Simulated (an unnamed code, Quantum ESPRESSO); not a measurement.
# CaF2 (Fluorite): third-order response, part 2 of 3

Wanted: vibrational spectra of CaF2 (Fluorite) from linear and non-linear response.

Quantum ESPRESSO 8.0 development, patched; DFT LDA, scalar-relativistic, plane waves, PseudoDojo norm-conserving pseudopotentials.

So far. Step 2 (A first look): A gap of 6.9 eV opens on this mesh, so the crystal is taken as an insulator; the start stands at -6.7 GPa. Step 4 (Ground state): The cell stands at -0.011 GPa, close enough for phonons. The relaxed cell has a = 5.320 Å (conventional setting).

## (5) Linear response at Γ

At q = 0 one unit cell holds all displacements; symmetry groups them into irreducible representations that are solved one by one. The response to a field gives ε∞ and the Born charges, which polar modes need. Third-order response adds the Raman tensors.

Input file ph.in:

```
phonons
&INPUTPH
  prefix = 'x'
  outdir = './tmp'
  fildyn = 'g.dyn'
  tr2_ph = 1.0d-18
  epsil  = .true.
  lraman = .true.
  elop   = .true.
/
0.000000000000 0.000000000000 0.000000000000
```

Command:

```console
OMP_NUM_THREADS=1 mpirun -n 2 ph.x -nk 2 -in ph.in > ph.out
```

Log:

```text
[banners, grids, parts of the stress and lines that vanish by symmetry left out]
[banner, memory and clock lines left out]
Program PHONON v.8.0dev

[...]
(   1q-points):
[...]
Exchange-correlation= PW
                           (   1   4   0   0   0   0   0)
[...]
kinetic-energy cut-off    =      84.0000  Ry
     charge density cut-off    =     336.0000  Ry
     convergence threshold     =      1.0E-18
[...]
Exchange-correlation= PW
                           (   1   4   0   0   0   0   0)
[...]
q = (   0.0000000   0.0000000   0.0000000 )
     49 Sym.Ops. (with q -> -q+G )
     G cutoff =  430.1693  (  26469 G-vectors)     FFT grid: ( 45, 45, 45)
     number of k points=    29
[...]
Mode symmetry, O_h (m-3m)  point group:
[...]
Dielectric constant
[...]
End of electric fields calculation
          Dielectric constant in cartesian axis
          (       2.364848774       0.000000000       0.000000000 )
          (       0.000000000       2.364848774      -0.000000000 )
          (       0.000000000      -0.000000000       2.364848774 )
          Effective charges (d Force / dE) in cartesian axis without acoustic sum rule applied (asr)
           atom    1  Ca    Mean Z*:        2.38209
      Ex  (        2.38209        0.00000       -0.00000 )
      Ey  (        0.00000        2.38209        0.00000 )
      Ez  (       -0.00000        0.00000        2.38209 )
           atom    2  F     Mean Z*:       -1.19098
      Ex  (       -1.19098        0.00000       -0.00000 )
      Ey  (        0.00000       -1.19098        0.00000 )
      Ez  (       -0.00000        0.00000       -1.19098 )
           atom    3  F     Mean Z*:       -1.19098
      Ex  (       -1.19098        0.00000       -0.00000 )
      Ey  (        0.00000       -1.19098        0.00000 )
      Ez  (       -0.00000        0.00000       -1.19098 )
          Effective charges Sum: Mean:        0.00014
[...]
Effective charges (d Force / dE) in cartesian axis with asr applied:
           atom    1  Ca    Mean Z*:        2.38204
[...]
atom    2  F     Mean Z*:       -1.19102
[...]
atom    3  F     Mean Z*:       -1.19102
[...]
Dielectric constant from finite-differences
          (       2.364837888      -0.000000000      -0.000000000 )
          (      -0.000000000       2.364837888       0.000000000 )
          (      -0.000000000       0.000000000       2.364837888 )
[...]
(      -0.000000000       0.000000000      -0.000000000 )
          (      -0.000000000       0.000000000      -0.000000000 )
          (       0.000000000       0.000000000      -0.000000000 )
          (      -0.000000000      -0.000000000       0.000000000 )
          (      -0.000000000       0.000000000      -0.000000000 )
          (       0.000000000       0.000000000       0.000000000 )
          (      -0.000000000       0.000000000      -0.000000000 )
          (      -0.000000000       0.000000000      -0.000000000 )
[...]
(       0.000000000       0.000000000      -0.000000000 )
          (       0.115719130      -0.000000000       0.000000000 )
          (      -0.000000000       0.115719130       0.000000000 )
          (       0.115719130       0.000000000      -0.000000000 )
          (       0.000000000      -0.000000000      -0.000000000 )
[...]
Representation #   1 modes #   1   2   3
[...]
End of self-consistent calculation
     Convergence has been achieved
     Representation #   2 modes #   4   5   6
[...]
End of self-consistent calculation
     Convergence has been achieved
     Representation #   3 modes #   7   8   9
[...]
End of self-consistent calculation
     Convergence has been achieved
[...]
Dielectric constant in cartesian axis
          (       2.364848774       0.000000000       0.000000000 )
          (       0.000000000       2.364848774      -0.000000000 )
          (       0.000000000      -0.000000000       2.364848774 )
          Effective charges (d Force / dE) in cartesian axis without acoustic sum rule applied (asr)
           atom    1  Ca    Mean Z*:        2.38209
      Ex  (        2.38209        0.00000       -0.00000 )
      Ey  (        0.00000        2.38209        0.00000 )
      Ez  (       -0.00000        0.00000        2.38209 )
           atom    2  F     Mean Z*:       -1.19098
      Ex  (       -1.19098        0.00000       -0.00000 )
      Ey  (        0.00000       -1.19098        0.00000 )
      Ez  (       -0.00000        0.00000       -1.19098 )
           atom    3  F     Mean Z*:       -1.19098
      Ex  (       -1.19098        0.00000       -0.00000 )
      Ey  (        0.00000       -1.19098        0.00000 )
      Ez  (       -0.00000        0.00000       -1.19098 )
          Effective charges Sum: Mean:        0.00014
[...]
Effective charges (d Force / dE) in cartesian axis with asr applied:
           atom    1  Ca    Mean Z*:        2.38204
[...]
atom    2  F     Mean Z*:       -1.19102
[...]
atom    3  F     Mean Z*:       -1.19102
[...]
q = (    0.000000000   0.000000000   0.000000000 )
[...]
freq (    1) =      -0.051570 [THz] =      -1.720184 [cm-1]
     freq (    2) =      -0.051570 [THz] =      -1.720184 [cm-1]
     freq (    3) =      -0.051570 [THz] =      -1.720184 [cm-1]
     freq (    4) =       8.358751 [THz] =     278.817929 [cm-1]
     freq (    5) =       8.358751 [THz] =     278.817929 [cm-1]
     freq (    6) =       8.358751 [THz] =     278.817929 [cm-1]
     freq (    7) =      10.180156 [THz] =     339.573447 [cm-1]
     freq (    8) =      10.180156 [THz] =     339.573447 [cm-1]
     freq (    9) =      10.180156 [THz] =     339.573447 [cm-1]
[...]
Mode symmetry, O_h (m-3m)  point group:
     freq (   1-   3) =         -1.7  [cm-1]   --> T_1u G_15  G_4- I
     freq (   4-   6) =        278.8  [cm-1]   --> T_1u G_15  G_4- I
     freq (   7-   9) =        339.6  [cm-1]   --> T_2g G_25' G_5+ R
```

Numbers from this step:

```yaml
miss_of_the_charge_sum_rule: 1.30e-4 e
largest_acoustic_frequency_at_the_zone_centre_before_the_sum_rule: -1.72 cm⁻¹
highest_optical_zone_centre_mode_no_lo_to_term: 339.6 cm⁻¹
lowest_optical_zone_centre_mode: 278.8 cm⁻¹
mean_high_frequency_dielectric_constant: 2.365
largest_born_charge_in_size_third_of_the_trace: 2.382 e
```

Born charge (rows field, columns displacement), before the sum rule (e), principal values of the symmetric part by kind of site:

| atom | atoms with these values | low | middle | high | mean |
| --- | --- | --- | --- | --- | --- |
| Ca1 | 1 | 2.38 | 2.38 | 2.38 | 2.38 |
| F2 | 2 | -1.19 | -1.19 | -1.19 | -1.19 |

In full for F2:

```
-1.19  0.00  0.00
 0.00 -1.19  0.00
 0.00  0.00 -1.19
```

High-frequency dielectric tensor:

```
2.36 0.00 0.00
0.00 2.36 0.00
0.00 0.00 2.36
```

The acoustic modes at Γ come out as far as 1.7 cm⁻¹ from zero, where they should vanish, a small numerical error; the Born charges miss their sum rule by 1.3e-4 e, which is good.

## (6) Modes with the sum rule

A rigid shift of the crystal must cost nothing, but grids and finite bases break this; the acoustic sum rule is imposed before the matrix is diagonalised again. With Born charges the intensities follow, and the static dielectric tensor.

Input file dynmat.in:

```
&INPUT
  fildyn = 'g.dyn'
  asr    = 'simple'
  fileig = 'dynmat.eig'
  lperm  = .true.
/
```

Command:

```console
dynmat.x -in dynmat.in > dynmat.out
```

Log:

```text
[banner, memory and clock lines left out]
Program DYNMAT v.8.0dev

     Reading Dynamical Matrix from file g.dyn
     ...Force constants read
     ...epsilon and Z* read
     ...Raman cross sections read
     A direction for q was not specified:TO-LO splitting will be absent

     Polarizability (A^3 units)
     multiply by 0.687309 for Clausius-Mossotti correction (not under assume_isolated = 'mt')
         4.089337    0.000000    0.000000
         0.000000    4.089337   -0.000000
         0.000000   -0.000000    4.089337

     IR activities are in (D/A)^2/amu units
     Raman activities are in A^4/amu units
     multiply Raman by 0.223156 for Clausius-Mossotti correction (not under assume_isolated = 'mt')

# mode   [cm-1]    [THz]      IR          Raman   depol.fact
    1     -0.00   -0.0000    0.0000         0.0000    0.3553
    2     -0.00   -0.0000    0.0000         0.0000    0.7338
    3      0.00    0.0000    0.0000         0.0000    0.5057
    4    278.82    8.3589    6.7116         0.0000    0.5580
    5    278.82    8.3589    6.7116         0.0000    0.4815
    6    278.82    8.3589    6.7116         0.0000    0.5530
    7    339.58   10.1804    0.0000         0.9490    0.7500
    8    339.58   10.1804    0.0000         0.9490    0.7500
    9    339.58   10.1804    0.0000         0.9490    0.7500

Electronic dielectric permittivity tensor (relative, adimensional)
         2.364849    0.000000    0.000000
         0.000000    2.364849   -0.000000
         0.000000   -0.000000    2.364849

 ... with zone-center polar mode contributions
         7.255212    0.000000    0.000000
         0.000000    7.255212   -0.000000
         0.000000   -0.000000    7.255212

)
 **************************************************************************
```

Read from the output:

```yaml
mean_static_dielectric_constant: 7.255
```

Unit eigenvectors of the mass-weighted matrix after the sum rule; no LO-TO term. Modes at Γ, with each element's share of the kinetic energy:

| mode | frequency (cm⁻¹) | symmetry | Ca % | F % |
| --- | --- | --- | --- | --- |
| 1 | 0.0 | acoustic | 51 | 49 |
| 2 | 0.0 | acoustic | 51 | 49 |
| 3 | 0.0 | acoustic | 51 | 49 |
| 4 | 278.8 | T1u | 49 | 51 |
| 5 | 278.8 | T1u | 49 | 51 |
| 6 | 278.8 | T1u | 49 | 51 |
| 7 | 339.6 | T2g | 0 | 100 |
| 8 | 339.6 | T2g | 0 | 100 |
| 9 | 339.6 | T2g | 0 | 100 |

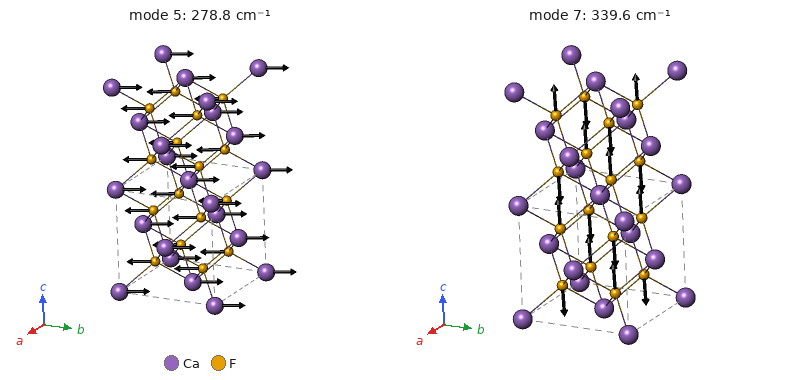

Displacement patterns of modes 5 and 7 at Γ; arrows are exaggerated. 1×1×2 conventional cells are drawn. Some periodic images of atoms are drawn too.

Degenerate modes summed, no LO-TO term. Lines of the infrared spectrum (strongest = 100):

| position (cm⁻¹) | lines merged | label | IR intensity, relative |
| --- | --- | --- | --- |
| 279 | 3 | T1u | 100 |
| 340 | 3 | T2g | 0.0 |

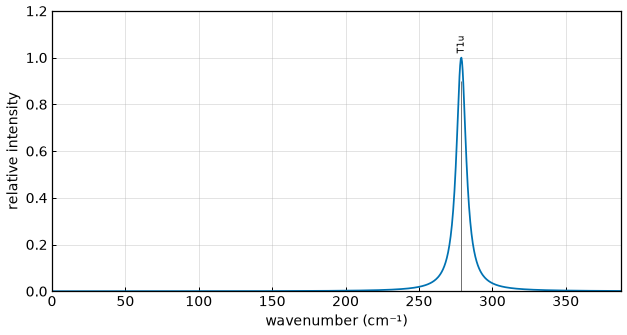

The infrared spectrum, broadened with Lorentzians of width 8 cm⁻¹; bars mark the lines.

Degenerate modes summed. Lines of the Raman spectrum (strongest = 100):

| position (cm⁻¹) | lines merged | label | Raman activity, relative |
| --- | --- | --- | --- |
| 279 | 3 | T1u | 0.0 |
| 340 | 3 | T2g | 100 |

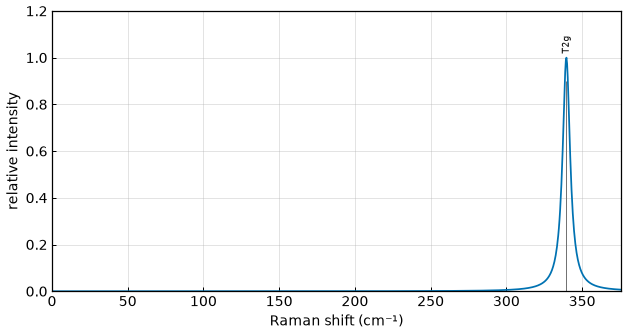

The Raman spectrum, broadened with Lorentzians of width 6 cm⁻¹; bars mark the lines.

Static dielectric tensor (ions relaxed, fixed cell):

```
7.26 0.00 0.00
0.00 7.26 0.00
0.00 0.00 7.26
```

The rule moves no optical mode by more than 0.1 cm⁻¹.

## (7) Sum rules set otherwise: a sum rule for molecules or wires on a crystal

This rule also removes rotations, which suits wires and not a crystal; it is tried to see the harm.

Input file dynmat.in:

```
&INPUT
  fildyn = 'g.dyn'
  asr    = 'one-dim'
  fileig = 'dynmat.eig'
  lperm  = .true.
/
```

Command:

```console
dynmat.x -in dynmat.in > dynmat.out
```

Log:

```text
[banner, memory and clock lines left out]
Program DYNMAT v.8.0dev

     Reading Dynamical Matrix from file g.dyn
     ...Force constants read
     ...epsilon and Z* read
     ...Raman cross sections read
asr rotation axis in 1D system=    3
     For the rotational sum rules    1 atoms are taken in another cell, next to their neighbours
     Acoustic Sum Rule: || Z*(ASR) - Z*(orig)|| =    1.353802E-04
     Acoustic Sum Rule: ||dyn(ASR) - dyn(orig)||=    1.658082E-01
     Message from routine dynmat:
     WARNING: the charges keep any dipole. Ignore the strengths of the modes set to zero; with q typed a rigid rotation may get a frequency
     A direction for q was not specified:TO-LO splitting will be absent

     Polarizability (A^3 units)
     multiply by 0.687309 for Clausius-Mossotti correction (not under assume_isolated = 'mt')
         4.089337    0.000000    0.000000
         0.000000    4.089337   -0.000000
         0.000000   -0.000000    4.089337

     IR activities are in (D/A)^2/amu units
     Raman activities are in A^4/amu units
     multiply Raman by 0.223156 for Clausius-Mossotti correction (not under assume_isolated = 'mt')

# mode   [cm-1]    [THz]      IR          Raman   depol.fact
    1     -0.00   -0.0000    0.0000         0.2459    0.7500
    2      0.00    0.0000    0.0000         0.0003    0.7500
    3      0.00    0.0000    0.0000         0.3110    0.7500
    4      0.00    0.0000    0.0000         0.3918    0.7500
    5    278.82    8.3589    6.7116         0.0000    0.7500
    6    278.82    8.3589    6.7116         0.0000    0.7500
    7    278.82    8.3589    6.7116         0.0000    0.7500
    8    339.57   10.1802    0.0000         0.9490    0.7500
    9    339.57   10.1802    0.0000         0.9490    0.7500

Electronic dielectric permittivity tensor (relative, adimensional)
         2.364849    0.000000    0.000000
         0.000000    2.364849   -0.000000
         0.000000   -0.000000    2.364849

 ... with zone-center polar mode contributions
         7.255276   -0.000000    0.000000
        -0.000000    7.255276    0.000000
         0.000000    0.000000    7.255276
```

The run ended normally, but on settings that are not sound.

The fault: a sum rule for molecules or wires on a crystal; 1 optical mode is projected out to zero frequency, as if it were a rotation.

For a crystal the rule has to be 'simple' or 'crystal'.

Zone-centre frequencies as printed; negative means imaginary. Modes:

| mode | frequency (cm⁻¹) |
| --- | --- |
| 1 | 0 |
| 2 | 0 |
| 3 | 0 |
| 4 | 0 |
| 5 | 278.8 |
| 6 | 278.8 |
| 7 | 278.8 |
| 8 | 339.6 |
| 9 | 339.6 |

## (8) Sum rules set otherwise (asr crystal)

The rule can be imposed in more than one way; the choices should agree where the raw error is small.

Input file dynmat.in:

```
&INPUT
  fildyn = 'g.dyn'
  asr    = 'crystal'
  fileig = 'dynmat.eig'
  lperm  = .true.
/
```

Command:

```console
dynmat.x -in dynmat.in > dynmat.out
```

Log:

```text
[banner, memory and clock lines left out]
Program DYNMAT v.8.0dev

     Reading Dynamical Matrix from file g.dyn
     ...Force constants read
     ...epsilon and Z* read
     ...Raman cross sections read
     Acoustic Sum Rule: || Z*(ASR) - Z*(orig)|| =    1.353802E-04
     Acoustic Sum Rule: ||dyn(ASR) - dyn(orig)||=    1.602481E-05
     A direction for q was not specified:TO-LO splitting will be absent

     Polarizability (A^3 units)
     multiply by 0.687309 for Clausius-Mossotti correction (not under assume_isolated = 'mt')
         4.089337    0.000000    0.000000
         0.000000    4.089337   -0.000000
         0.000000   -0.000000    4.089337

     IR activities are in (D/A)^2/amu units
     Raman activities are in A^4/amu units
     multiply Raman by 0.223156 for Clausius-Mossotti correction (not under assume_isolated = 'mt')

# mode   [cm-1]    [THz]      IR          Raman   depol.fact
    1     -0.00   -0.0000    0.0000         0.0000    0.6450
    2      0.00    0.0000    0.0000         0.0000    0.4840
    3      0.00    0.0000    0.0000         0.0000    0.3244
    4    278.82    8.3589    6.7116         0.0000    0.7109
    5    278.82    8.3589    6.7116         0.0000    0.5270
    6    278.82    8.3589    6.7116         0.0000    0.6834
    7    339.57   10.1802    0.0000         0.9490    0.7500
    8    339.57   10.1802    0.0000         0.9490    0.7500
    9    339.57   10.1802    0.0000         0.9490    0.7500

Electronic dielectric permittivity tensor (relative, adimensional)
         2.364849    0.000000    0.000000
         0.000000    2.364849   -0.000000
         0.000000   -0.000000    2.364849

 ... with zone-center polar mode contributions
         7.255276   -0.000000    0.000000
        -0.000000    7.255276   -0.000000
         0.000000   -0.000000    7.255276
```

Zone-centre frequencies as printed; negative means imaginary. Modes:

| mode | frequency (cm⁻¹) |
| --- | --- |
| 1 | 0 |
| 2 | 0 |
| 3 | 0 |
| 4 | 278.8 |
| 5 | 278.8 |
| 6 | 278.8 |
| 7 | 339.6 |
| 8 | 339.6 |
| 9 | 339.6 |

Against the first rule no mode moves by more than 0.1 cm⁻¹.

## (9) Modes along a direction of q (1 0 0)

A longitudinal polar mode sets up a macroscopic field that stiffens it; the term hangs on the direction from which q goes to zero.

Input file dynmat.in:

```
&INPUT
  fildyn = 'g.dyn'
  asr    = 'simple'
  fileig = 'dynmat.eig'
  q(1)   = 1.0
  q(2)   = 0.0
  q(3)   = 0.0
/
```

Command:

```console
dynmat.x -in dynmat.in > dynmat.out
```

Log:

```text
[banner, memory and clock lines left out]
Program DYNMAT v.8.0dev

     Reading Dynamical Matrix from file g.dyn
     ...Force constants read
     ...epsilon and Z* read
     ...Raman cross sections read

     Polarizability (A^3 units)
     multiply by 0.687309 for Clausius-Mossotti correction (not under assume_isolated = 'mt')
         4.089337    0.000000    0.000000
         0.000000    4.089337   -0.000000
         0.000000   -0.000000    4.089337

     IR activities are in (D/A)^2/amu units
     Raman activities are in A^4/amu units
     multiply Raman by 0.223156 for Clausius-Mossotti correction (not under assume_isolated = 'mt')

# mode   [cm-1]    [THz]      IR          Raman   depol.fact
    1     -0.00   -0.0000    0.0000         0.0000    0.4571
    2      0.00    0.0000    0.0000         0.0000    0.4961
    3      0.00    0.0000    0.0000         0.0000    0.7343
    4    278.82    8.3589    6.7116         0.0000    0.4342
    5    278.82    8.3589    6.7116         0.0000    0.6197
    6    339.58   10.1804    0.0000         0.9490    0.7500
    7    339.58   10.1804    0.0000         0.9490    0.7500
    8    339.58   10.1804    0.0000         0.9490    0.7500
    9    488.37   14.6411    6.7116         0.0000    0.7433

[end of the log left out, with the tail of the file of modes that dynmat.x writes under the same name]
```

Numbers from this step:

* highest mode moved by the LO-TO term: 488.4 cm⁻¹

Zone-centre frequencies as printed; negative means imaginary. Modes:

| mode | frequency (cm⁻¹) |
| --- | --- |
| 1 | 0 |
| 2 | 0 |
| 3 | 0 |
| 4 | 278.8 |
| 5 | 278.8 |
| 6 | 339.6 |
| 7 | 339.6 |
| 8 | 339.6 |
| 9 | 488.4 |

The field moves one mode, from 279 to 488 cm⁻¹; the others stay.

[end of part 2 of 3]

[Host names and launcher messages were left out of these logs when they were recorded.]

[Logs are printed without paths, hosts, clocks, repeated set-up lines and the standing remarks that a program may print on its own settings, such as how far it seeks lower states.]

[Hosts, paths, dates, database ids (printed as entryN), source tags and the programs' standing remarks are cut or masked in the printed files.]
